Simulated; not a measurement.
# Zone-centre vibrations of CsLuS₂

CsLuS₂ (space group R3̄m, No. 166), a = 3.951 Å and c = 23.720 Å. Zone-centre modes computed with PBEsol by linear response, at the computed lattice constants. Each line is drawn with a width of 8 cm⁻¹, chosen for the plot; the lines are those of transverse modes, and the longitudinal ones of polar modes lie higher.

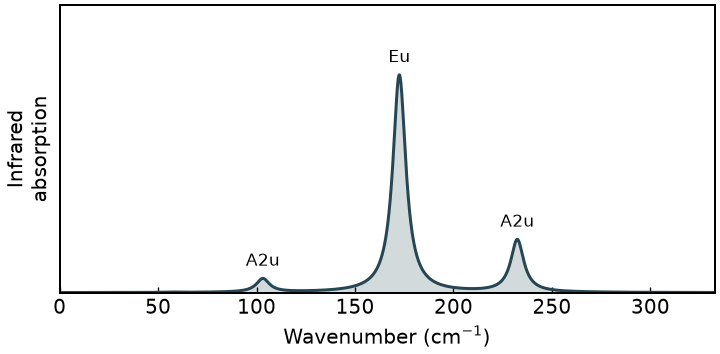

Of the 12 modes at the zone centre three are acoustic. The other 9 lie at six frequencies. In the infrared spectrum the Eu mode at 172.5 cm⁻¹ stands out.

| frequency (cm⁻¹) | modes | symmetry | infrared (strongest = 100) |
| --- | --- | --- | --- |
| 57.0 | 2 | Eu | 0.1 |
| 103.2 | 1 | A2u | 6.2 |
| 172.5 | 2 | Eu | 100 |
| 215.1 | 2 | Eg | 0 |
| 232.4 | 1 | A2u | 24 |
| 279.3 | 1 | A1g | 0 |

Whether CsLuS₂ takes this structure at room conditions isn't tested here.

The run (DFPT phonons, PBEsol, CsLuS2, 4 atoms, k-mesh 9×9×9, cutoff 420 eV) took 6.5 min on 2 threads of Intel Xeon 6975P-C (Granite Rapids), shared host.
